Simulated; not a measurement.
# Screened interactions in KAgF3 (Cmmm), part 2 of 2

How strongly is the local Coulomb interaction screened in KAgF3 (Cmmm)?

Non-magnetic LDA, then constrained RPA, plane waves, PAW.

So far: The structure; LDA bands and orbital weights.

## 3. Constrained RPA: Ag d + anion p, bands v14 to v1, 4×4×4 mesh, medium accuracy

Constrained RPA screens the interaction with every transition except those inside the target bands, which a later many-body model would treat itself.

This step: constrained RPA on LDA, plane waves, PAW.

File input.yaml:

```yaml
crystal:
  lattice:
    - [0.0, 0.02969848, -4.40386103]
    - [0.0, -4.40386103, 0.02969848]
    - [-4.15, 0.0, 0.0]
  atoms:
    - { symbol: K, position: [0.0, 0.0, 0.5] }
    - { symbol: Ag, position: [0.5, 0.5, 0.0] }
    - { symbol: F, position: [0.5, 0.0, 0.0] }
    - { symbol: F, position: [0.0, 0.5, 0.0] }
    - { symbol: F, position: [0.5, 0.5, 0.5] }
kpoints:
  mp_grid: { grid: [8, 8, 8] }
hamiltonian:
  xc: lda
scf:
  occupations: { method: gaussian, width: 0.08 }
  n_extra_bands: 19
  max_iter: 150
output:
  crpa:
    kmesh: [4, 4, 4]
    target_bands: [v14, v1]
    projections: [{ species: Ag, l: d, shell: 4 }, { species: F, l: p, shell: 2 }]
  local_orbitals:
    kmesh: [8, 8, 8]
    orbitals: [{ species: Ag, l: d, shell: 4 }, { species: F, l: p, shell: 2 }]
    window: { bands: [v14, v1] }
    seedname: lo
```

Run with:

```bash
> dft run input.yaml --threads 4 --pin off --max-ram 9216MiB --backend cpu --events-out ev --progress --plain --runs-dir out
```

Numbers of over 12 decimals in the logs are rounded to 6 here.

The log of the run:

```text
[...]
Crystal: 5 atoms, lattice volume = 80.481 Å³
Basis set: ecut = 420 eV, 1585 PW (Γ)
Bands: 44, of which v1, the nominal top of the filled ones, is band 25 counted from 1 (24 counted from 0)
Symmetry: 8 space group operations
[...]
k-points: 105 of 512
[...]
SCF iter   1: F=—  HF=-11336.434690 eV  |F-HF|=—  |Δ(HF+E_count)|=         —  Δρ=1.85e-2  dr2=1.95e-1  ethr=1.77e-3  ⟨swp⟩=5.7  Hψ=20674  notcnv=0  defer=736
[...]
SCF iter   8: F=-11336.373353 eV  HF=-11336.373353 eV  |F-HF|=4.87e-8  |Δ(HF+E_count)|=   2.33e-7  Δρ=9.56e-6  dr2=6.05e-8  ethr=2.04e-10  ⟨swp⟩=9.7  Hψ=24156  notcnv=0
SCF 1 converged in 8 iterations: F = -11336.373353 eV  dr2 = 6.05e-8
[...]
NSCF: frozen V_eff on 109 k-points
[...]
cRPA screening: q 1/64
cRPA screening: q 2/64
cRPA screening: q 4/64 (q-point 3)
cRPA screening: q 5/64
cRPA screening: q 9/64 (q-point 6)
cRPA screening: q 13/64 (q-point 7)
cRPA screening: q 17/64 (q-point 8)
cRPA screening: q 21/64 (q-point 9)
cRPA screening: q 23/64 (q-point 10)
cRPA screening: q 27/64 (q-point 11)
cRPA screening: q 29/64 (q-point 21)
cRPA screening: q 31/64 (q-point 22)
cRPA screening: q 33/64 (q-point 23)
cRPA screening: q 35/64 (q-point 24)
cRPA screening: q 37/64 (q-point 25)
cRPA screening: q 41/64 (q-point 26)
cRPA screening: q 45/64 (q-point 27)
cRPA screening: q 49/64 (q-point 28)
cRPA screening: q 53/64 (q-point 29)
cRPA screening: q 55/64 (q-point 30)
cRPA screening: q 59/64 (q-point 31)
cRPA screening: q 61/64 (q-point 41)
cRPA screening: q 62/64 (q-point 42)
cRPA screening: q 64/64 (q-point 43)
SCF converged after 8 iterations
Free energy (F): -11336.373353 eV
[...]
Internal energy: -11336.367763 eV  (E = F + TS)
E sigma→0 (E₀):  -11336.370558 eV
Entropy (-TS):   -0.005590 eV (-1.118 meV/atom)
Fermi energy:    4.984045 eV
[...]
--- Band table (eV; the first three rows and the last of 105) ---
  k-point 0: bands = [... 21 lower, 2.0643, 2.0874, 2.5560, 2.5819, 7.6725, 11.9820, 12.1729, 13.5823, ... 15 higher]
  k-point 1: bands = [... 21 lower, 2.3970, 2.4029, 2.5571, 3.0799, 7.9587, 12.1131, 12.2908, 13.5846, ... 15 higher]
  k-point 2: bands = [... 21 lower, 2.5593, 2.8667, 2.8726, 3.7632, 8.7432, 12.2412, 12.5853, 13.7744, ... 15 higher]
  k-point 104: bands = [... 21 lower, 3.5346, 3.5411, 5.5303, 5.9795, 11.8387, 11.8983, 11.9127, 13.9493, ... 15 higher]
--- cRPA (band scheme, projected local orbitals): target bands 12..25 (1-based), 14 Wannier function(s), 4×4×4 mesh, 50 bands' worth read of 55 solved, ecut_chi 136.0 eV, v(q+G=0) probe_charge, pair densities all_electron ---
  χ-basis size per q: N_G = 279..296
  window electrons = 27.0000, filled by tetrahedron_uncorrected; constrained ε̄⁻¹(q = 0, 0) head = 0.459392; min gauge Gram eig = 0.7857
  Kanamori averages over each shell's own Wannier functions (sites counted from 0, functions from 1):
  Each shell's averages of U are screened by what lies outside the whole window alone: parameters of one model of all the shells.
    Site 1, 4D, 5 of 5 d orbitals (Wannier functions 1, 2, 3, 4, 5; wannier90's mr 1, 2, 3, 4, 5):
      screened: U = 9.2237 eV, U' = 8.0397 eV, J = 0.5893 eV
      screened, to within: U = 2.4e-2 eV, U' = 2.4e-2 eV, J = 8.1e-4 eV
      bare: V = 19.4567 eV, V' = 17.9449 eV, J = 0.7515 eV
    Site 2, 2P, 3 of 3 p orbitals (Wannier functions 6, 7, 8; wannier90's mr 1, 2, 3):
      screened: U = 9.6127 eV, U' = 7.9004 eV, J = 0.8491 eV
      screened, to within: U = 2.3e-2 eV, U' = 2.3e-2 eV, J = 1.2e-3 eV
      bare: V = 22.2933 eV, V' = 20.1539 eV, J = 1.0627 eV
    Site 3, 2P, 3 of 3 p orbitals (Wannier functions 9, 10, 11; wannier90's mr 1, 2, 3):
      screened: U = 9.6127 eV, U' = 7.9004 eV, J = 0.8491 eV
      screened, to within: U = 2.3e-2 eV, U' = 2.3e-2 eV, J = 1.2e-3 eV
      bare: V = 22.2933 eV, V' = 20.1539 eV, J = 1.0627 eV
    Site 4, 2P, 3 of 3 p orbitals (Wannier functions 12, 13, 14; wannier90's mr 1, 2, 3):
      screened: U = 9.7618 eV, U' = 8.0315 eV, J = 0.8573 eV
      screened, to within: U = 2.2e-2 eV, U' = 2.2e-2 eV, J = 1.3e-3 eV
      bare: V = 22.4412 eV, V' = 20.2813 eV, J = 1.0721 eV
  Hermiticity witness max|P − P†| over intra, direct and exchange elements: 7.11e-15 eV (screened), 3.55e-15 eV (bare)
  Reality witness max|Im| over intra, direct and exchange elements: 6.26e-10 eV (screened), 1.25e-9 eV (bare)
```

Wall time 24 min (4 threads of Arm Neoverse N1, shared host); peak memory 0.77 GiB; 1.6 h of CPU time.

Numbers from this step:

- U: 9.224 eV
- U prime (inter-orbital): 8.040 eV
- J: 0.5893 eV
- bare V: 19.46 eV
- bare J: 0.7515 eV
- stated bound on U: 0.02365 eV
- U over bare V: 0.4741
- electrons in the window: 27.00
- head of the constrained inverse dielectric matrix: 0.4594
- least eigenvalue of the projection's overlap: 0.7857
- target functions: 14
- bands in the sums: 50
- r.m.s. miss of the model bands: 5.52e-5 eV
- width of the target bands: 7.994 eV
- weight of the projected orbitals in the window: 0.9747

On the Ag d shell, screening brings the on-site interaction from 19.5 eV down to U = 9.22 eV.

Kanamori averages over each shell's functions. Crpa shells, by row:

| site | element | shell | orbitals | U (eV) | U' (eV) | J (eV) | bare V (eV) | bare V' (eV) | bare J (eV) | bound on U (eV) |
| --- | --- | --- | --- | --- | --- | --- | --- | --- | --- | --- |
| 2 | Ag | 4D | 5 | 9.224 | 8.04 | 0.5893 | 19.46 | 17.94 | 0.7515 | 0.02365 |
| 3 | F | 2P | 3 | 9.613 | 7.9 | 0.8491 | 22.29 | 20.15 | 1.063 | 0.02214 |
| 4 | F | 2P | 3 | 9.613 | 7.9 | 0.8491 | 22.29 | 20.15 | 1.063 | 0.02214 |
| 5 | F | 2P | 3 | 9.762 | 8.031 | 0.8573 | 22.44 | 20.28 | 1.072 | 0.02183 |

Density-density elements U_iijj, eV. U matrix, by row:

| orbital | Ag2 dz2 | Ag2 dxz | Ag2 dyz | Ag2 dx2-y2 | Ag2 dxy | F3 pz | F3 px | F3 py | F4 pz | F4 px | F4 py | F5 pz | F5 px | F5 py |
| --- | --- | --- | --- | --- | --- | --- | --- | --- | --- | --- | --- | --- | --- | --- |
| Ag2 dz2 | 9.399 | 8.283 | 8.278 | 7.939 | 7.839 | 2.986 | 2.98 | 3.235 | 3.493 | 3.166 | 3.166 | 3.153 | 3.414 | 3.145 |
| Ag2 dxz | 8.283 | 9.116 | 7.889 | 7.974 | 7.886 | 2.933 | 2.933 | 3.159 | 3.362 | 3.099 | 3.075 | 3.285 | 3.561 | 3.254 |
| Ag2 dyz | 8.278 | 7.889 | 9.105 | 8.003 | 7.889 | 3.101 | 3.078 | 3.364 | 3.364 | 3.078 | 3.101 | 3.091 | 3.328 | 3.091 |
| Ag2 dx2-y2 | 7.939 | 7.974 | 8.003 | 9.383 | 8.417 | 3.111 | 3.116 | 3.417 | 3.159 | 2.93 | 2.932 | 3.261 | 3.582 | 3.269 |
| Ag2 dxy | 7.839 | 7.886 | 7.889 | 8.417 | 9.116 | 3.075 | 3.099 | 3.362 | 3.159 | 2.933 | 2.933 | 3.254 | 3.561 | 3.285 |
| F3 pz | 2.986 | 2.933 | 3.101 | 3.111 | 3.075 | 9.778 | 8.051 | 7.82 | 2.212 | 2.159 | 2.221 | 2.179 | 2.227 | 2.232 |
| F3 px | 2.98 | 2.933 | 3.078 | 3.116 | 3.099 | 8.051 | 9.805 | 7.83 | 2.164 | 2.113 | 2.159 | 2.229 | 2.278 | 2.301 |
| F3 py | 3.235 | 3.159 | 3.364 | 3.417 | 3.362 | 7.82 | 7.83 | 9.255 | 2.234 | 2.164 | 2.212 | 2.238 | 2.305 | 2.295 |
| F4 pz | 3.493 | 3.362 | 3.364 | 3.159 | 3.159 | 2.212 | 2.164 | 2.234 | 9.255 | 7.83 | 7.82 | 2.295 | 2.305 | 2.238 |
| F4 px | 3.166 | 3.099 | 3.078 | 2.93 | 2.933 | 2.159 | 2.113 | 2.164 | 7.83 | 9.805 | 8.051 | 2.301 | 2.278 | 2.229 |
| F4 py | 3.166 | 3.075 | 3.101 | 2.932 | 2.933 | 2.221 | 2.159 | 2.212 | 7.82 | 8.051 | 9.778 | 2.232 | 2.227 | 2.179 |
| F5 pz | 3.153 | 3.285 | 3.091 | 3.261 | 3.254 | 2.179 | 2.229 | 2.238 | 2.295 | 2.301 | 2.232 | 9.98 | 7.941 | 8.213 |
| F5 px | 3.414 | 3.561 | 3.328 | 3.582 | 3.561 | 2.227 | 2.278 | 2.305 | 2.305 | 2.278 | 2.227 | 7.941 | 9.325 | 7.941 |
| F5 py | 3.145 | 3.254 | 3.091 | 3.269 | 3.285 | 2.232 | 2.301 | 2.295 | 2.238 | 2.229 | 2.179 | 8.213 | 7.941 | 9.98 |

Exchange elements U_ijji, eV. J matrix, by row:

| orbital | Ag2 dz2 | Ag2 dxz | Ag2 dyz | Ag2 dx2-y2 | Ag2 dxy | F3 pz | F3 px | F3 py | F4 pz | F4 px | F4 py | F5 pz | F5 px | F5 py |
| --- | --- | --- | --- | --- | --- | --- | --- | --- | --- | --- | --- | --- | --- | --- |
| Ag2 dz2 | - | 0.49 | 0.489 | 0.708 | 0.693 | 0.006 | 0.006 | 0.021 | 0.064 | 0.022 | 0.022 | 0.009 | 0.028 | 0.008 |
| Ag2 dxz | 0.49 | - | 0.611 | 0.617 | 0.615 | 0.002 | 0.002 | 0.01 | 0.028 | 0.014 | 0.002 | 0.02 | 0.039 | 0.003 |
| Ag2 dyz | 0.489 | 0.611 | - | 0.645 | 0.611 | 0.014 | 0.002 | 0.029 | 0.029 | 0.002 | 0.014 | 0.003 | 0.014 | 0.003 |
| Ag2 dx2-y2 | 0.708 | 0.617 | 0.645 | - | 0.413 | 0.018 | 0.018 | 0.052 | 0.009 | 0.002 | 0.002 | 0.021 | 0.059 | 0.022 |
| Ag2 dxy | 0.693 | 0.615 | 0.611 | 0.413 | - | 0.002 | 0.014 | 0.028 | 0.01 | 0.002 | 0.002 | 0.003 | 0.039 | 0.02 |
| F3 pz | 0.006 | 0.002 | 0.014 | 0.018 | 0.002 | - | 0.872 | 0.837 | 0.003 | 0.001 | 0.003 | 0 | 0.002 | 0.001 |
| F3 px | 0.006 | 0.002 | 0.002 | 0.018 | 0.014 | 0.872 | - | 0.838 | 0.001 | 0 | 0.001 | 0.001 | 0.003 | 0.004 |
| F3 py | 0.021 | 0.01 | 0.029 | 0.052 | 0.028 | 0.837 | 0.838 | - | 0.007 | 0.001 | 0.003 | 0.002 | 0.009 | 0.004 |
| F4 pz | 0.064 | 0.028 | 0.029 | 0.009 | 0.01 | 0.003 | 0.001 | 0.007 | - | 0.838 | 0.837 | 0.004 | 0.009 | 0.002 |
| F4 px | 0.022 | 0.014 | 0.002 | 0.002 | 0.002 | 0.001 | 0 | 0.001 | 0.838 | - | 0.872 | 0.004 | 0.003 | 0.001 |
| F4 py | 0.022 | 0.002 | 0.014 | 0.002 | 0.002 | 0.003 | 0.001 | 0.003 | 0.837 | 0.872 | - | 0.001 | 0.002 | 0 |
| F5 pz | 0.009 | 0.02 | 0.003 | 0.021 | 0.003 | 0 | 0.001 | 0.002 | 0.004 | 0.004 | 0.001 | - | 0.843 | 0.887 |
| F5 px | 0.028 | 0.039 | 0.014 | 0.059 | 0.039 | 0.002 | 0.003 | 0.009 | 0.009 | 0.003 | 0.002 | 0.843 | - | 0.843 |
| F5 py | 0.008 | 0.003 | 0.003 | 0.022 | 0.02 | 0.001 | 0.004 | 0.004 | 0.002 | 0.001 | 0 | 0.887 | 0.843 | - |

Projected local orbitals of the target window. The electronic bands at the labelled points (eV, zero at the Fermi level; # counts the bands kept):

| point | #10 | #11 | #12 | #13 | #14 |
| --- | --- | --- | --- | --- | --- |
| Γ | -2.95 | -2.92 | -2.90 | -2.43 | -2.40 |
| Y | -1.86 | -1.85 | -1.60 | -1.57 | 0.55 |
| C0 | -1.86 | -1.85 | -1.60 | -1.57 | 0.54 |
| jump to Σ0 | -1.86 | -1.85 | -1.60 | -1.57 | 0.54 |
| Γ | -2.95 | -2.92 | -2.90 | -2.43 | -2.40 |
| Z | -2.88 | -2.42 | -1.65 | -1.65 | -0.62 |
| A0 | -1.55 | -1.45 | -1.44 | 0.55 | 0.99 |
| jump to E0 | -1.55 | -1.45 | -1.44 | 0.55 | 0.99 |
| T | -1.55 | -1.45 | -1.44 | 0.55 | 1.00 |
| Y | -1.86 | -1.85 | -1.60 | -1.57 | 0.55 |
| jump to Γ | -2.95 | -2.92 | -2.90 | -2.43 | -2.40 |
| S | -2.97 | -2.41 | -1.84 | -1.80 | -0.74 |
| R | -1.82 | -1.69 | -1.66 | -1.48 | 0.88 |
| Z | -2.88 | -2.42 | -1.65 | -1.65 | -0.62 |
| T | -1.55 | -1.45 | -1.44 | 0.55 | 1.00 |

The same for Kohn-Sham, solved directly:

| point | #10 | #11 | #12 | #13 | #14 |
| --- | --- | --- | --- | --- | --- |
| Γ | -2.95 | -2.92 | -2.90 | -2.43 | -2.40 |
| Y | -1.86 | -1.85 | -1.60 | -1.57 | 0.55 |
| C0 | -1.86 | -1.85 | -1.60 | -1.57 | 0.54 |
| Σ0 | -1.86 | -1.85 | -1.60 | -1.57 | 0.54 |
| Γ | -2.95 | -2.92 | -2.90 | -2.43 | -2.40 |
| Z | -2.88 | -2.42 | -1.65 | -1.65 | -0.62 |
| A0 | -1.55 | -1.45 | -1.44 | 0.55 | 0.99 |
| E0 | -1.55 | -1.45 | -1.44 | 0.55 | 0.99 |
| T | -1.55 | -1.45 | -1.44 | 0.55 | 1.00 |
| Y | -1.86 | -1.85 | -1.60 | -1.57 | 0.55 |
| Γ | -2.95 | -2.92 | -2.90 | -2.43 | -2.40 |
| S | -2.97 | -2.41 | -1.84 | -1.80 | -0.74 |
| R | -1.82 | -1.69 | -1.66 | -1.48 | 0.88 |
| Z | -2.88 | -2.42 | -1.65 | -1.65 | -0.62 |

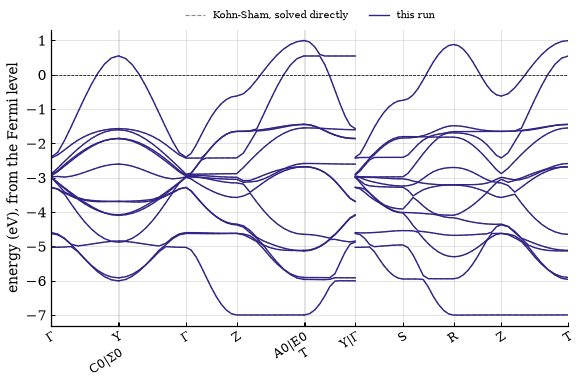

Electronic bands along the path; dashed: Kohn-Sham, solved directly.

Onsite levels, by row:

| orbital | level less Fermi level (eV) |
| --- | --- |
| Ag2 dz2 | -2.474 |
| Ag2 dxz | -2.913 |
| Ag2 dyz | -2.837 |
| Ag2 dx2-y2 | -2.481 |
| Ag2 dxy | -2.913 |
| F3 pz | -3.138 |
| F3 px | -3.116 |
| F3 py | -4.066 |
| F4 pz | -4.066 |
| F4 px | -3.116 |
| F4 py | -3.138 |
| F5 pz | -3.557 |
| F5 px | -4.801 |
| F5 py | -3.557 |

Largest distinct elements between sites. Hoppings, by row:

| from | to | cell | distance (Å) | t (eV) |
| --- | --- | --- | --- | --- |
| Ag2 dx2-y2 | F5 px | 0 0 -1 | 2.075 | 1.357 |
| Ag2 dz2 | F4 pz | 0 0 0 | 2.202 | 1.3 |
| F3 py | Ag2 dx2-y2 | 0 0 0 | 2.202 | -1.148 |
| Ag2 dz2 | F5 px | 0 0 -1 | 2.075 | -0.7836 |
| F5 py | Ag2 dxy | 0 0 0 | 2.075 | 0.7278 |
| Ag2 dz2 | F3 py | 0 0 0 | 2.202 | -0.6106 |
| F3 pz | Ag2 dyz | 0 0 0 | 2.202 | -0.5502 |
| Ag2 dxz | F4 px | 0 0 0 | 2.202 | -0.5427 |
| F5 px | F4 pz | 1 0 0 | 3.026 | -0.3031 |
| F4 pz | F3 py | 0 1 0 | 3.093 | 0.2641 |
| F3 py | F4 pz | 1 -1 0 | 3.135 | -0.2532 |
| F3 py | F5 py | 0 0 0 | 3.026 | 0.1426 |

## 4. Results

```json
{
  "Ag d + anion p": "U 9.22 eV, U′ 8.04 eV, J 0.59 eV, bare V 19.5 eV",
  "method": "constrained RPA on non-magnetic LDA, 4×4×4 mesh, static"
}
```

For Ag d + anion p, screening cuts the on-site interaction from 19.46 eV to 9.22 eV (47 %), while J goes only from 0.75 eV to 0.59 eV: the monopole is screened far more than the multipoles. U − 2J differs from U′ by +0.01 eV, so the Kanamori relation holds well. The parent state is non-magnetic and the interaction static (zero frequency); U depends on the window and the orbitals, so it belongs to this model alone. The bands cross the Fermi level under this constraint, which need not be the crystal's state: magnetic order, correlation or a lattice distortion may open a gap. A window that holds the anion p bands defines a model with explicit ligands; its U belongs to that model and is not the U of DFT+U.

[Paths, hosts, dates, memory and timing lines, banners, echoed tables and standing remarks are left out of the program output.]

[Logs are printed without paths, hosts, clocks, repeated set-up lines and the standing remarks that a program may print on its own settings, such as how far it seeks lower states.]

[Runs of the session that timed out or met a known fault of the program may be left out.]

[Hosts, paths, dates, database ids (printed as entryN), source tags and the programs' standing remarks are cut or masked in the printed files.]
